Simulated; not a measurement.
# The vacancy V_O (site 1) in HfO2 (P2_1/c) at charge +1

How does the lattice of HfO2 (P2_1/c) respond to V_O (site 1) at charge +1, and which states lie at the filling edge? The model is a cell of 24 host atoms with 1 O taken out.

Calculated with an electronic-structure code; plane-wave PAW DFT, r2SCAN; relaxation and single points of a defect supercell at fixed charge in a uniform background.

### 1. Starting point

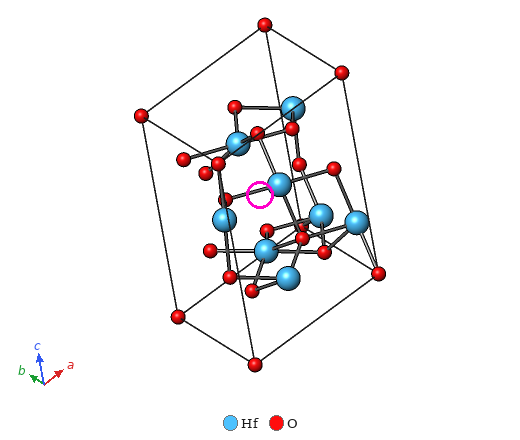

The cell as given, slightly off an axis (hafnium blue, oxygen red). A ring marks the centre wherever it is empty. Bonds to atoms that aren't drawn are left out. Some periodic images of atoms are drawn too.

The cell holds 23 atoms: 8 Hf and 15 O. Its edges and angles: a = 7.409 Å, b = 6.731 Å, c = 7.281 Å, α = 63.7°, β = 65.5°, γ = 61.8°. It derives from HfO2 (space group P2_1/c). Nearest the centre at fractional (0.530, 0.626, 0.304): Hf6 at 2.04 Å, Hf7 at 2.05 Å, Hf4 at 2.14 Å, O10 at 2.53 Å, O22 at 2.57 Å, O20 at 2.79 Å, O21 at 2.79 Å, O17 at 2.83 Å. The cell carries charge +1.

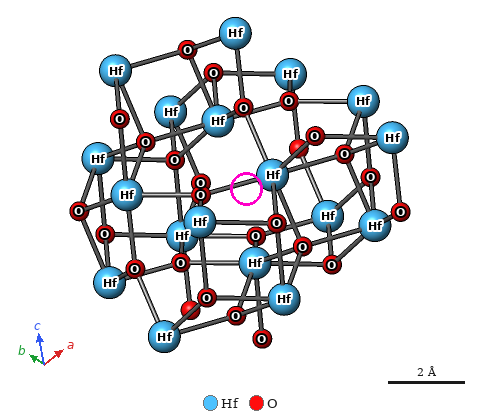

The atoms within 5 Å of the centre. A ring marks the centre wherever it is empty.

The host's dielectric constants go in as inputs: principal values (4.69, 5.07, 5.10) for the electrons alone, principal values (14.94, 18.84, 20.97) with the ions, from a response run on this crystal (DFPT, PBEsol) at that run's own cell.

The cell's shortest repeat is 6.7 Å.

Spin is on, and the cell's moment is fixed at 1 μB.

### 2. Relaxing the atoms, r2SCAN

Each atom starts 0.05 Å or so off its site in a random direction. Forces are taken at one point at (¼, ¼, ¼). The cell holds 1 electron fewer than the neutral one, with a uniform background that keeps it neutral on the whole. The electron count is odd, so at least one spin is unpaired; this run locks the moment at 1 μB.

qp1_M1.relax/input.yaml

```yaml
crystal:
  lattice:
    - [-0.87521973, 5.18131446, 5.22383692]
    - [4.23950636, 0.0, 5.22822711]
    - [5.1147261, 5.18131446, 0.00439019]
  atoms:
    - { symbol: Hf, position: [0.44512839, 0.26313306, 0.01304429] }
    - { symbol: Hf, position: [0.94512839, 0.76313306, 0.51304429] }
    - { symbol: Hf, position: [0.01304429, 0.77869425, 0.94512839] }
    - { symbol: Hf, position: [0.51304429, 0.27869425, 0.44512839] }
    - { symbol: Hf, position: [0.05487161, 0.23686694, 0.48695571] }
    - { symbol: Hf, position: [0.55487161, 0.73686694, 0.98695571] }
    - { symbol: Hf, position: [0.48695571, 0.72130575, 0.55487161] }
    - { symbol: Hf, position: [0.98695571, 0.22130575, 0.05487161] }
    - { symbol: O, position: [0.13639828, 0.84202371, 0.60597331] }
    - { symbol: O, position: [0.63639828, 0.34202371, 0.10597331] }
    - { symbol: O, position: [0.10597331, 0.41560471, 0.13639828] }
    - { symbol: O, position: [0.60597331, 0.91560471, 0.63639828] }
    - { symbol: O, position: [0.36360172, 0.65797629, 0.89402669] }
    - { symbol: O, position: [0.86360172, 0.15797629, 0.39402669] }
    - { symbol: O, position: [0.39402669, 0.08439529, 0.36360172] }
    - { symbol: O, position: [0.89402669, 0.58439529, 0.86360172] }
    - { symbol: O, position: [0.30389799, 0.04036516, 0.0295775] }
    - { symbol: O, position: [0.80389799, 0.54036516, 0.5295775] }
    - { symbol: O, position: [0.0295775, 0.12615934, 0.80389799] }
    - { symbol: O, position: [0.19610201, 0.45963484, 0.4704225] }
    - { symbol: O, position: [0.69610201, 0.95963484, 0.9704225] }
    - { symbol: O, position: [0.4704225, 0.37384066, 0.69610201] }
    - { symbol: O, position: [0.9704225, 0.87384066, 0.19610201] }
  host:
    repeats: [1, 1, 1]
    atoms:
      - { symbol: Hf, position: [0.44512839, 0.26313306, 0.01304429] }
      - { symbol: Hf, position: [0.94512839, 0.76313306, 0.51304429] }
      # ... 22 more atoms of the perfect host
total_charge: 1
basis:
  ecutwfc: 500
  xc_grid: 2
hamiltonian:
  xc: r2scan
  pseudopotentials: { kind: paw, paw: { folder: soft_1 } }
kpoints:
  mp_grid: { grid: [1, 1, 1], shift: [0.25, 0.25, 0.25] }
magnetization:
  spin_polarized: true
  initial_magnetization: 1
  spin_locking: { lock_magnetization: hard }
scf:
  occupations: { method: fixed }
  max_iter: 100
output:
  forces: true
  charged_corrections:
    epsilon: [[5.04, 0.0, 0.14], [0.0, 5.07, 0.0], [0.14, 0.0, 4.75]]
    static_epsilon: [[20.65, 0.0, 1.35], [0.0, 18.84, 0.0], [1.35, 0.0, 15.26]]
    defect_position: [0.529578, 0.626159, 0.303898]
relax:
  f_tol: 0.02
  max_steps: 80
  random_displacement: { amplitude: 0.05, seed: 1023 }
checkpoint:
  write: "../qp1_M1.relax.run"
  compress: false
  write_wavefunctions: true
  write_every: 100000
```

The run is started by

```console
$ dft run input.yaml --threads 4 --pin off --max-ram 7536MiB --backend cpu --events-out ev --progress --plain --runs-dir out
```

Numbers of over 12 decimals in the logs are rounded to 6 here.

Log:

```text
[... repeated set-up lines and file paths are left out, and long positions are rounded to six places ...]
Warning: This run holds its total moment fixed (magnetization.spin_locking.lock_magnetization: hard) and mixes its density by anderson or broyden (scf.mixing.algorithm, typed or taken by auto). [...]
Engine: dft, aarch64-unknown-linux-gnu
Pseudopotentials: kind: paw
Pseudopotential: Hf, paw, valence charge 26, recommended cutoff 500 eV (meta_gga), soft_1/Hf.paw
Pseudopotential: O, paw, valence charge 6, recommended cutoff 500 eV (meta_gga), soft_1/O.paw
Functional definition: r2SCAN
  parameter k0 = 0.174
  parameter k1 = 0.065
  parameter a1 = 4.9479
  exchange = r2scan_x(k0 = k0, k1 = k1, a1 = a1)
  correlation = r2scan_c
Crystal: 23 atoms, lattice volume = 276.914 Å³
Basis set: ecut = 500 eV, 7031 PW (Γ), exchange–correlation on 120×100×108 points (8 copies of the dense FFT grid, shifted against one another)
Bands: 179, of which v1, the nominal top of the filled ones, is band 149 counted from 1 (148 counted from 0)
Symmetry: 1 space group operations
k-points: 1
Non-local potential: Hf, projectors of the file, l = 0: 3, l = 1: 2, l = 2: 2, l = 3: 3
Non-local potential: O, projectors of the file, l = 0: 2, l = 1: 2, l = 2: 1
PAW form: soft (Blöchl's): semilocal exchange-correlation on the pseudo side does not see the compensation charge
PAW frozen core: Hf, regenerated for the run's functional (the file was generated under x = pbe(κ = 0.804, μ = 0.219515), c = pbe(β = 0.066725))
PAW frozen core: O, regenerated for the run's functional (the file was generated under x = pbe(κ = 0.804, μ = 0.219515), c = pbe(β = 0.066725))
PAW one-centre angular grid: Hf, 974 points (default); XC on 224 Gauss nodes
PAW one-centre angular grid: O, 302 points (default); XC on 160 Gauss nodes
Initial density: superposition of atomic densities (chi_scale 0.1, normalization cell, long waves kept (reshape's long-wave potential 0.12 eV rms))
Starting moments: Σ|m| = 1 μB on 23 of 23 sites
Initial wavefunctions: pseudopotential atomic-orbital guess
Functional: x = r2scan, c = r2scan; τ floored in thin density (d = 2e-4 eV/Å³)
SCF iter   1: F=—  HF=-134464.644284 eV  |F-HF|=—  |Δ(HF+E_count)|=         —  Δρ=5.28e-2 (↑4.97e-2 ↓5.28e-2)  dr2=2.44e1  dr2_τ=3.00e-1  dr2_m=9.02e-2  M=1.000 μB ∫|m|=1.060 μB  β_m=1.20  ethr=3.10e-3  ⟨swp⟩=4.0  Hψ=966  notcnv=0  defer=48
preconditioner: auto → Resta (q_TF=auto, 2.760 Å⁻¹)  ε∞=4.4  [insulator: Δε(μ)=1.870 eV  Ē_g=20.272 eV  n_scr=100 (ndim 8)  ℏωp=37.4 eV  f_vac=0.014  ε∞_Penn≈4.4]
spin=Collinear: Resta preconditioning applied to the charge; magnetization (m = ρ↑ − ρ↓) channel mixes plain (no charge-response kernel on spin).
SCF iter   2: F=—  HF=-134461.101746 eV  |F-HF|=—  |Δ(HF+E_count)|=    3.54e0  Δρ=3.37e-2 (↑3.33e-2 ↓3.37e-2)  dr2=1.08e1  dr2_τ=1.20e-1  dr2_m=2.22e-3  M=1.000 μB ∫|m|=1.117 μB  β_m=1.20  ethr=3.10e-3  ⟨swp⟩=2.5  Hψ=657  notcnv=0  defer=52  κ⁻¹=1.0e0(r=1)
SCF iter   3: F=—  HF=-134459.445801 eV  |F-HF|=—  |Δ(HF+E_count)|=    1.66e0  Δρ=1.52e-2 (↑1.52e-2 ↓1.46e-2)  dr2=2.45e0  dr2_τ=5.25e-2  dr2_m=2.39e-3  M=1.000 μB ∫|m|=1.064 μB  β_m=1.20  ethr=3.10e-3  ⟨swp⟩=2.5  Hψ=657  notcnv=0  defer=52  κ⁻¹=1.1e-1(r=2)
SCF iter   4: F=—  HF=-134459.130378 eV  |F-HF|=—  |Δ(HF+E_count)|=   3.15e-1  Δρ=5.53e-3 (↑5.53e-3 ↓5.26e-3)  dr2=2.94e-1  dr2_τ=3.78e-3  dr2_m=1.04e-3  M=1.000 μB ∫|m|=1.054 μB  β_m=1.20  ethr=8.24e-4  ⟨swp⟩=3.0  Hψ=614  notcnv=0  defer=57  κ⁻¹=1.5e-2(r=3)
SCF iter   5: F=—  HF=-134459.228087 eV  |F-HF|=—  |Δ(HF+E_count)|=   9.77e-2  Δρ=4.05e-3 (↑3.92e-3 ↓4.05e-3)  dr2=1.12e-1  dr2_τ=2.35e-3  dr2_m=1.84e-4  M=1.000 μB ∫|m|=1.051 μB  β_m=1.20  ethr=9.90e-5  ⟨swp⟩=2.5  Hψ=609  notcnv=0  defer=57  κ⁻¹=2.2e-3(r=4)
SCF iter   6: F=—  HF=-134459.269432 eV  |F-HF|=—  |Δ(HF+E_count)|=   4.13e-2  Δρ=1.39e-3 (↑1.39e-3 ↓1.39e-3)  dr2=1.69e-2  dr2_τ=2.66e-4  dr2_m=1.75e-4  M=1.000 μB ∫|m|=1.052 μB  β_m=1.20  ethr=3.78e-5  ⟨swp⟩=2.5  Hψ=653  notcnv=0  defer=57  κ⁻¹=8.7e-4(r=5)
SCF iter   7: F=—  HF=-134459.259279 eV  |F-HF|=—  |Δ(HF+E_count)|=   1.02e-2  Δρ=5.54e-4 (↑5.54e-4 ↓5.52e-4)  dr2=2.45e-3  dr2_τ=6.53e-5  dr2_m=1.34e-5  M=1.000 μB ∫|m|=1.051 μB  β_m=1.20  ethr=5.68e-6  ⟨swp⟩=3.5  Hψ=608  notcnv=0  defer=57  κ⁻¹=1.4e-4(r=6)
SCF iter   8: F=—  HF=-134459.265447 eV  |F-HF|=—  |Δ(HF+E_count)|=   6.17e-3  Δρ=3.80e-4 (↑3.80e-4 ↓3.78e-4)  dr2=9.39e-4  dr2_τ=3.04e-5  dr2_m=2.54e-6  M=1.000 μB ∫|m|=1.050 μB  β_m=1.20  ethr=8.24e-7  ⟨swp⟩=2.5  Hψ=633  notcnv=0  defer=57  κ⁻¹=3.4e-5(r=7)
SCF iter   9: F=—  HF=-134459.268200 eV  |F-HF|=—  |Δ(HF+E_count)|=   2.75e-3  Δρ=2.36e-4 (↑2.36e-4 ↓2.35e-4)  dr2=3.25e-4  dr2_τ=8.13e-6  dr2_m=6.22e-7  M=1.000 μB ∫|m|=1.050 μB  β_m=1.20  ethr=3.16e-7  ⟨swp⟩=2.0  Hψ=607  notcnv=0  defer=57  κ⁻¹=7.7e-6(r=8)
SCF iter  10: F=—  HF=-134459.268499 eV  |F-HF|=—  |Δ(HF+E_count)|=   2.99e-4  Δρ=1.15e-4 (↑1.14e-4 ↓1.15e-4)  dr2=7.29e-5  dr2_τ=1.11e-6  dr2_m=1.42e-7  M=1.000 μB ∫|m|=1.050 μB  β_m=1.20  ethr=1.10e-7  ⟨swp⟩=2.0  Hψ=604  notcnv=0  defer=57  κ⁻¹=2.2e-6(r=8)
SCF iter  11: F=—  HF=-134459.268532 eV  |F-HF|=—  |Δ(HF+E_count)|=   3.36e-5  Δρ=3.49e-5 (↑3.49e-5 ↓3.41e-5)  dr2=8.82e-6  dr2_τ=1.58e-7  dr2_m=1.10e-7  M=1.000 μB ∫|m|=1.050 μB  β_m=1.20  ethr=3.37e-9  ⟨swp⟩=3.0  Hψ=1248  notcnv=0  κ⁻¹=3.4e-6(r=8)
SCF iter  12: F=-134459.268554 eV  HF=-134459.268548 eV  |F-HF|=6.32e-6  |Δ(HF+E_count)|=   1.57e-5  Δρ=1.83e-5 (↑1.78e-5 ↓1.83e-5)  dr2=1.80e-6  dr2_τ=5.13e-8  dr2_m=7.15e-9  M=1.000 μB ∫|m|=1.050 μB  ethr=2.97e-9  ⟨swp⟩=4.0  Hψ=1039  notcnv=0
SCF 1 converged in 12 iterations: F = -134459.268554 eV  dr2 = 1.80e-6
  greatest PAW one-centre occupation: 0.999 electrons in one spin orbital (limit 2), on the Hf atom at site 1 (counted from 0), in its partial waves of l = 3
relax step   1: F+E_penalty+E_count = -134459.26855437 eV  Δ(F+E_penalty+E_count) = +0.000e0 eV  max|allowed force component| = 2.250e0 eV/Å  Δτ_max = 0.0000 Å  (12 SCF iters, dr2 threshold 1.00e-5 eV, accepted)
[... the SCF cycles and remarks between the steps are left out from here to the last step ...]
relax step   2: F+E_penalty+E_count = -134459.86356059 eV  Δ(F+E_penalty+E_count) = -5.950e-1 eV  max|allowed force component| = 1.538e0 eV/Å  Δτ_max = 0.1838 Å  (9 SCF iters, dr2 threshold 1.00e-4 eV, accepted)
relax step   3: F+E_penalty+E_count = -134460.23083832 eV  Δ(F+E_penalty+E_count) = -3.673e-1 eV  max|allowed force component| = 2.740e-1 eV/Å  Δτ_max = 0.1313 Å  (8 SCF iters, dr2 threshold 1.00e-4 eV, accepted)
[...]
SCF iter   2: F=—  HF=-134460.253633 eV  |F-HF|=—  |Δ(HF+E_count)|=   4.24e-7  Δρ=1.21e-5 (↑1.20e-5 ↓1.21e-5)  dr2=5.42e-7  dr2_τ=9.96e-9  dr2_m=5.57e-11  M=1.000 μB ∫|m|=1.047 μB  β_m=1.20  ethr=2.75e-10  ⟨swp⟩=1.5  Hψ=307  notcnv=0  defer=57  κ⁻¹=1.0e0(r=1)
SCF iter   3: F=—  HF=-134460.253634 eV  |F-HF|=—  |Δ(HF+E_count)|=   5.15e-7  Δρ=2.67e-6 (↑2.67e-6 ↓2.65e-6)  dr2=6.50e-8  dr2_τ=7.94e-10  dr2_m=5.87e-10  M=1.000 μB ∫|m|=1.047 μB  β_m=1.20  ethr=3.37e-11  ⟨swp⟩=2.5  Hψ=1265  notcnv=0  κ⁻¹=2.8e-2(r=2)
SCF iter   4: F=-134460.253634 eV  HF=-134460.253634 eV  |F-HF|=1.34e-8  |Δ(HF+E_count)|=   1.58e-8  Δρ=1.64e-6 (↑1.64e-6 ↓1.54e-6)  dr2=1.54e-8  dr2_τ=2.65e-10  dr2_m=2.13e-10  M=1.000 μB ∫|m|=1.047 μB  ethr=2.19e-11  ⟨swp⟩=3.0  Hψ=960  notcnv=0
SCF 6 converged in 4 iterations: F = -134460.253634 eV  dr2 = 1.54e-8
relax step   6: F+E_penalty+E_count = -134460.25363359 eV  Δ(F+E_penalty+E_count) = -1.345e-7 eV  max|allowed force component| = 1.827e-2 eV/Å  Δτ_max = 0.0000 Å  (4 SCF iters, accepted)
NSCF: frozen V_eff on 1 k-points
the band table was solved once a step of the walk had ended and its energy, with any forces and stress, was formed, with the checks that follow a solve (1566 applications of the Hamiltonian). They found nothing against the state; [...]
iter 1 solved again at ethr=5.19e-12 eV; its pass at ethr=3.10e-3 eV (dr2=1.54e-8 eV) is discarded
SCF iter   1: F=—  HF=-134460.253634 eV  |F-HF|=—  |Δ(HF+E_count)|=         —  Δρ=1.64e-6 (↑1.64e-6 ↓1.54e-6)  dr2=1.54e-8  dr2_τ=2.65e-10  dr2_m=2.13e-10  M=1.000 μB ∫|m|=1.047 μB  β_m=1.20  ethr=5.19e-12  ⟨swp⟩=2.0  Hψ=1010  notcnv=0
SCF iter   2: F=-134460.253634 eV  HF=-134460.253634 eV  |F-HF|=9.95e-9  |Δ(HF+E_count)|=   8.56e-9  Δρ=1.28e-6 (↑1.27e-6 ↓1.28e-6)  dr2=9.23e-9  dr2_τ=1.33e-10  dr2_m=7.41e-12  M=1.000 μB ∫|m|=1.047 μB  ethr=5.19e-12  ⟨swp⟩=3.0  Hψ=954  notcnv=0
SCF 7 converged in 2 iterations: F = -134460.253634 eV  dr2 = 9.23e-9
NSCF: frozen V_eff on 1 k-points
the band table was solved once a step of the walk had ended and its energy, with any forces and stress, was formed, with the checks that follow a solve (1180 applications of the Hamiltonian). They found nothing against the state; [...]
SCF converged after 2 iterations
Stability not checked: this state was not tested for a lower state beside it, because the mixer in use, unlike msr1, does not test its closes by its own steps (another_mixer; see scf.mixing.algorithm and scf.lower_state_search)
Magnetization: 1.0000 μB (149.0000 up, 148.0000 down)
Absolute magnetization: 1.0471 μB (∫|ρ↑−ρ↓|, with the PAW one-centre terms)
Spin contamination: 0.0017 ħ² per cell (⟨S²⟩ above its minimum at these occupations)
Per-site moments (μB) at R_I (Å): [(0.00477623, 0.846557), (0.000800248, 0.833046), (0.000907385, 0.840666), [... 20 left out ...]
Free energy (F): -134460.253634 eV
Harris-Foulkes:  -134460.253634 eV  (|F-HF|=9.95e-9)
Internal energy: -134460.253634 eV  (E = F + TS)
E sigma→0 (E₀):  -134460.253634 eV
Fermi energy:    14.613952 (↑ 14.613952, ↓ 12.036977) eV
--- Per-component energies (eV) ---
  E_band       = -683.354402
  E_kinetic    = 5768.848818
  E_local      = -59783.385174  (includes V_loc(G=0)·N_el)
  E_nonlocal   = 1258.655161
  E_hartree    = 28418.034316
  E_xc         = -3073.568140
  E_vxc        = -3765.773593  (∫ρ·V_xc dr)
  E_paw        = -64251.790029  (= ΣΔE_a)
  E_vpaw       = -1205.698474  (= ΣTr[D̂ρ^β])
  E_aug_tail   = 0.004739  (compensation charges beyond the density's cutoff)
  E_vtau       = 207.922048  (kinetic-family band-sum trace: ∫τ·v_τ [+ j·A + Jᵃ·Aᵃ] dr)
  E_ewald      = -42799.146641
  E_core_change = 2.093316  (= ΣΔE_core)
  E_smearing   = -0.000000  (= −TS)
  E_closure    = 0.000000  (closes the sum)
  E_deformation_potential = 21.833256  (in the stress; not in F)
  Σ components = -134460.253634   (vs F -134460.253634, Δ=0.00e0)
--- Forces (eV/Å), atoms counted from 1 ---
  atom   1  Hf    -0.00727135    -0.00598477     0.01071469
  atom   2  Hf     0.00490283     0.00772189     0.00231540
  atom   3  Hf     0.00848542    -0.00348119     0.00386815
  atom   4  Hf     0.00359187     0.01003237    -0.00725977
  atom   5  Hf     0.00538258     0.00629657    -0.00471800
  atom   6  Hf     0.00526015     0.00706667     0.00550594
  atom   7  Hf    -0.00156678     0.00627044    -0.00200373
  atom   8  Hf    -0.01831467    -0.01288849     0.00644550
  atom   9  O     -0.00513461     0.00005502    -0.01217886
  atom  10  O     -0.00420164     0.00926111     0.01364892
  atom  11  O     -0.01368008     0.00265253    -0.00312547
  atom  12  O     -0.00641059     0.00789578    -0.00787663
  atom  13  O      0.00604458    -0.00651360     0.00626711
  atom  14  O      0.01283503     0.00289105    -0.00989118
  atom  15  O      0.00596026     0.00833450    -0.00054023
  atom  16  O     -0.00200757     0.00277253     0.00791183
  atom  17  O      0.00374576    -0.00217718    -0.00472757
  atom  18  O      0.00181875    -0.01495916     0.00577884
  atom  19  O      0.00542856    -0.00289722     0.01479125
  atom  20  O     -0.00465210    -0.01395883     0.00087302
  atom  21  O      0.00470770     0.00167181    -0.00805929
  atom  22  O     -0.00711974    -0.00909783    -0.00751331
  atom  23  O      0.00123738    -0.00194929    -0.00853580
  max |Σ_I F_I| component: 1.69e-3 eV/Å
--- Charged-cell corrections in eV (Makov–Payne, q = +1.000 e, ε = [[20.650, 0.000, 1.350], [0.000, 18.840, 0.000], [1.350, 0.000, 15.260]]) ---
  F (periodic)     = -134460.253634  (uncorrected; the corrections below are reported, never added to it)
  E_corr1          = +0.175695  (monopole, q²α_M/2ε̄L, of the cell on which ε is isotropic)
  F Makov-Payne    = -134460.077939  (F + E_corr1; no measured alignment; for a localised charge, not one spread in a band: unchecked)
  no potential alignment in this run, which stands beside a crystal: run the host's input off dft write-host-input, and read the two finished runs by dft place-levels (neither reads a slab, a wire or a sheet, whose cell leaves a vacuum)
--- Band table (eV) ---
  k-point 0 ↑: bands = ["-49.7610", "-49.7543", "-49.7251", "-49.6180", [... 171 left out ...] "20.9058", "21.1215", "21.2906", "21.3907"]
  k-point 0 ↓: bands = ["-49.7511", "-49.7051", "-49.6762", "-49.6173", [... 171 left out ...] "20.9579", "21.1621", "21.3304", "21.4576"]
--- Relaxed structure (6 steps of the walk, 6 accepted, 0 SCFs on fresh bases) ---
  F+E_penalty+E_count = -134460.25363359 eV   max|allowed force component| = 1.827e-2 eV/Å
  atoms:
    - { symbol: Hf, position: [0.444615, 0.263953, 0.016734] }
    - { symbol: Hf, position: [0.953781, 0.757428, 0.507763] }
    - { symbol: Hf, position: [0.010334, 0.778719, 0.945211] }
    - { symbol: Hf, position: [0.517961, 0.262810, 0.451108] }
    - { symbol: Hf, position: [0.056245, 0.234683, 0.485073] }
    - { symbol: Hf, position: [0.558867, 0.740873, 0.974524] }
    - { symbol: Hf, position: [0.484517, 0.720416, 0.565360] }
    - { symbol: Hf, position: [0.991546, 0.219400, 0.053513] }
    - { symbol: O, position: [0.138096, 0.840133, 0.604409] }
    - { symbol: O, position: [0.625712, 0.362762, 0.116758] }
    - { symbol: O, position: [0.110208, 0.415198, 0.132475] }
    - { symbol: O, position: [0.603257, 0.911211, 0.642271] }
    - { symbol: O, position: [0.366063, 0.656353, 0.891072] }
    - { symbol: O, position: [0.862476, 0.157299, 0.395614] }
    - { symbol: O, position: [0.399952, 0.076263, 0.362266] }
    - { symbol: O, position: [0.893973, 0.583478, 0.863934] }
    - { symbol: O, position: [0.305084, 0.024235, 0.050572] }
    - { symbol: O, position: [0.801037, 0.534155, 0.533740] }
    - { symbol: O, position: [0.048399, 0.121545, 0.799518] }
    - { symbol: O, position: [0.205894, 0.468848, 0.449792] }
    - { symbol: O, position: [0.695286, 0.964276, 0.964346] }
    - { symbol: O, position: [0.463838, 0.377881, 0.690484] }
    - { symbol: O, position: [0.949370, 0.884494, 0.196420] }
```

Wall time 61 s (4 threads of Arm Neoverse V2, shared host); peak memory 1.2 GiB; 4 min of CPU time.

[end of part 1 of 2]

[Logs are printed without paths, hosts, clocks, repeated set-up lines and the standing remarks that a program may print on its own settings, such as how far it seeks lower states.]

[Hosts, paths, dates, database ids (printed as entryN), source tags and the programs' standing remarks are cut or masked in the printed files.]

[A defect's name tells the site on which it was built; relaxed atoms can leave that site.]

[For some hosts the program warned that the k-mesh of the response run may be too coarse for force constants and the static dielectric constant; such warnings are not shown here.]
